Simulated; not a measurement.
**HgMe2 (C₂H₆Hg): a short trajectory**

Aim: follow HgMe2 (C₂H₆Hg) for 20 steps at constant energy (1000 K) and see how far bonds stretch and how energy moves between motion and potential.

Computed with an electronic-structure code, Gaussian basis. Level: revPBE/def2-SVP.

## Step 1: The geometry

An earlier PBE0-D4 in a triple-zeta def2 set relaxation fixed the geometry. Hg takes the def2 core potential; no spin-orbit term is included.

9 atoms, charge 0, spin multiplicity 1.

Atoms are counted from 1 here; the program's logs count them from 0.

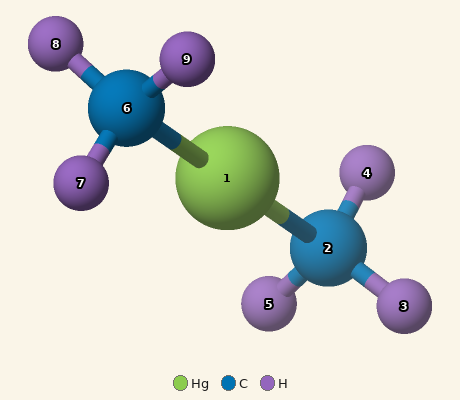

The geometry (mercury green, carbon blue, hydrogen purple); atoms are numbered from 1 in the order of the file.

## Step 2: Dynamics

in.yaml reads:

```yaml
crystal:
  periodic: [false, false, false]
  atoms:
    - {symbol: Hg, position_ang: [0.000046, 0.000085, 0.000001]}
    - {symbol: C, position_ang: [-0.003465, -0.014833, 2.095404]}
    - {symbol: H, position_ang: [-0.437685, 0.908521, 2.484087]}
    - {symbol: H, position_ang: [1.014700, -0.105213, 2.479297]}
    - {symbol: H, position_ang: [-0.589415, -0.856101, 2.471073]}
    - {symbol: C, position_ang: [0.003497, 0.014888, -2.095404]}
    - {symbol: H, position_ang: [-1.018485, 0.017722, -2.479776]}
    - {symbol: H, position_ang: [0.515265, -0.868103, -2.483502]}
    - {symbol: H, position_ang: [0.515542, 0.903036, -2.471180]}
basis:
  gaussian: {orbitals: def2-SVP}
hamiltonian: {xc: {name: revPBE}}
md: {timestep: 2 fs, n_steps: 20, ensemble: nve, temperature: 1000, initial_velocities: maxwell_boltzmann, seed: 240}
scf: {omitted_lower_state_checks: [starts]}
```

Launch:

```bash
dft run in.yaml --threads 2 --pin off --events-out ev --progress --plain --max-ram 4352MiB
```

The log of the run (excerpt; [...] marks lines left out):

```text
Functional definition: revPBE
  name "revPBE"
  cite "Zhang & Yang, Phys. Rev. Lett. 80, 890 (1998) doi:10.1103/PhysRevLett.80.890"
  cite "Perdew, Burke & Ernzerhof, Phys. Rev. Lett. 77, 3865 (1996) doi:10.1103/PhysRevLett.77.3865"
[...]
977 factors; their error is unknown
[...]
mean field -6347.83249619 eV, -233.2785415195 hartree, gradient 5.3e-5 eV, S^2 0.000000; 0 other end points of the search recorded, 0 dependent functions left out
[...]
reference -6347.83254209 eV, -233.2785432062 hartree; 19, 19 occupied and 71, 71 virtual orbitals, 977 factors
md step     0: t =     0.00 fs  T =  1000.0 K  F+E_penalty+E_count = -6347.83249619 eV  E_kin = 0.904820 eV  conserved = -6346.92767620 eV  (23 SCF iters)
[...]
md step     5: t =    10.00 fs  T =   509.4 K  F+E_penalty+E_count = -6347.37121295 eV  E_kin = 0.460941 eV  conserved = -6346.91027198 eV  (28 SCF iters)
[...]
md step    10: t =    20.00 fs  T =   696.0 K  F+E_penalty+E_count = -6347.52858513 eV  E_kin = 0.629740 eV  conserved = -6346.89884483 eV  (27 SCF iters)
[...]
md step    15: t =    30.00 fs  T =   489.2 K  F+E_penalty+E_count = -6347.32984486 eV  E_kin = 0.442656 eV  conserved = -6346.88718911 eV  (28 SCF iters)
[...]
md step    19: t =    38.00 fs  T =   312.2 K  F+E_penalty+E_count = -6347.12755776 eV  E_kin = 0.282457 eV  conserved = -6346.84510109 eV  (29 SCF iters)
[...]
md step    20: t =    40.00 fs  T =   405.8 K  F+E_penalty+E_count = -6347.24191998 eV  E_kin = 0.367202 eV  conserved = -6346.87471829 eV  (11 SCF iters)
Total energy: -6347.24196608 eV, -233.2568399384 hartree
Atom 0 at     0.016653    -0.029114     0.001681 Å, force    -0.219598     1.261686    -0.266517 eV/Å
Atom 1 at    -0.114828     0.194777     2.221608 Å, force     0.368068    -0.011302     0.765258 eV/Å
Atom 2 at    -0.575694     1.166382     2.716544 Å, force     0.252869    -1.792818    -1.206093 eV/Å
Atom 3 at     0.829869     0.027492     2.805754 Å, force     0.241605     0.409513    -0.664331 eV/Å
Atom 4 at    -0.583015    -0.792691     2.463178 Å, force    -0.831435     0.634724     0.264800 eV/Å
Atom 5 at    -0.110789     0.197906    -2.257898 Å, force     2.330575     0.098467     0.511112 eV/Å
Atom 6 at    -1.143202     0.239424    -2.566940 Å, force    -0.978598     0.008632    -0.227967 eV/Å
Atom 7 at     0.417193    -0.682384    -2.743649 Å, force    -0.443013     0.649244     0.269384 eV/Å
Atom 8 at     0.438724     1.173763    -2.576740 Å, force    -0.720472    -1.258147     0.554354 eV/Å
Dipole moment:     0.009429    -0.073672    -0.008331 e Å
Checks for a lower state left out: starts
```

It took 35 s on 2 threads of Intel Xeon Platinum 8375C at 2.90GHz, shared host.

## Step 3: Frames and traces

Step by step, with energies from the first frame:

```
time (fs)  T (K)  potential (meV)  conserved (meV)  Hg1–C6 (Å)
      0.0   1000              0.0             0.00       2.095
      2.0    736            321.4            82.86       2.077
      4.0    563            433.5            37.99       2.059
      6.0    337            666.6            66.68       2.044
      8.0    301            712.3            80.18       2.035
     10.0    509            461.3            17.40       2.029
     12.0    454            564.6            70.21       2.026
     14.0    459            527.9            38.41       2.025
     16.0    409            589.0            53.99       2.028
     18.0    402            620.8            80.08       2.040
     20.0    696            303.9            28.83       2.059
     22.0    802            232.7            53.39       2.081
     24.0    861            165.6            39.60       2.103
     26.0    768            243.9            34.15       2.126
     28.0    465            566.3            82.16       2.152
     30.0    489            502.7            40.49       2.179
     32.0    435            556.5            45.33       2.206
     34.0    407            606.4            70.08       2.228
     36.0    516            457.9            20.36       2.245
     38.0    312            704.9            82.58       2.260
     40.0    406            590.6            52.96       2.275
```

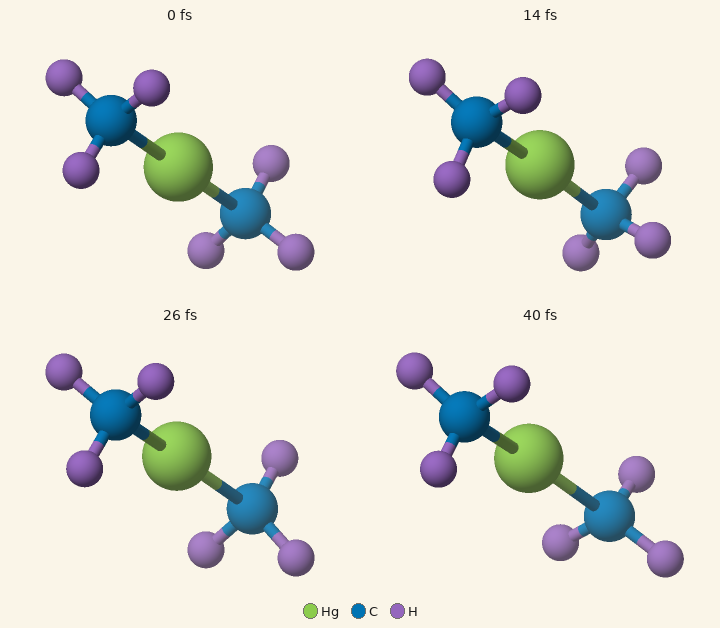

Four frames; sticks are those of the first frame.

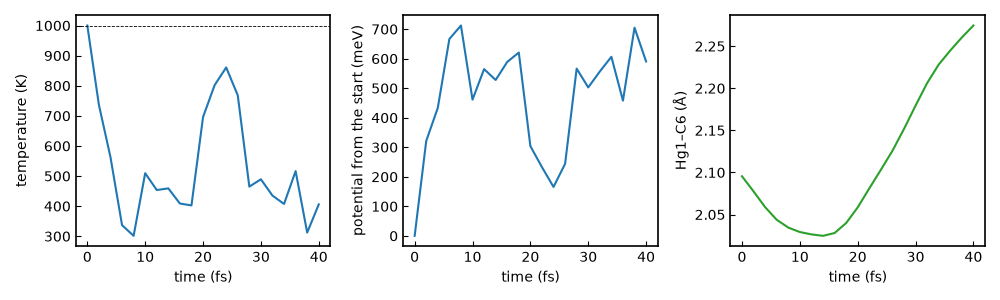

Temperature (the set value dashed), potential energy and the bond that swings most.

Positions (Å) and forces (eV/Å) at 40.0 fs:

```xyz
9

Hg    0.017   -0.029    0.002   -0.220    1.262   -0.267
C    -0.115    0.195    2.222    0.368   -0.011    0.765
H    -0.576    1.166    2.717    0.253   -1.793   -1.206
H     0.830    0.027    2.806    0.242    0.410   -0.664
H    -0.583   -0.793    2.463   -0.831    0.635    0.265
C    -0.111    0.198   -2.258    2.331    0.098    0.511
H    -1.143    0.239   -2.567   -0.979    0.009   -0.228
H     0.417   -0.682   -2.744   -0.443    0.649    0.269
H     0.439    1.174   -2.577   -0.720   -1.258    0.554
```

## Step 4: Outcome

| quantity | value |
| --- | --- |
| length | 20 steps of 2.0 fs |
| temperature, first and last frame | 1000, 406 K |
| temperature, second half | mean 560 K, from 312 to 861 K |
| swing of the potential | 712 meV |
| largest change of the conserved energy | 82.86 meV |
| range of Hg1–C6 | 2.025 to 2.275 Å |

The temperature starts at 1000 K and ranges from 301 to 1000 K; in so small a system it swings widely. The conserved energy moves by 82.86 meV, 11.6 % of the potential's swing: the step is long for the fastest motion. Hg1–C6 swings most, by 0.25 Å; no bond breaks. A run of 40 fs gives no averages.
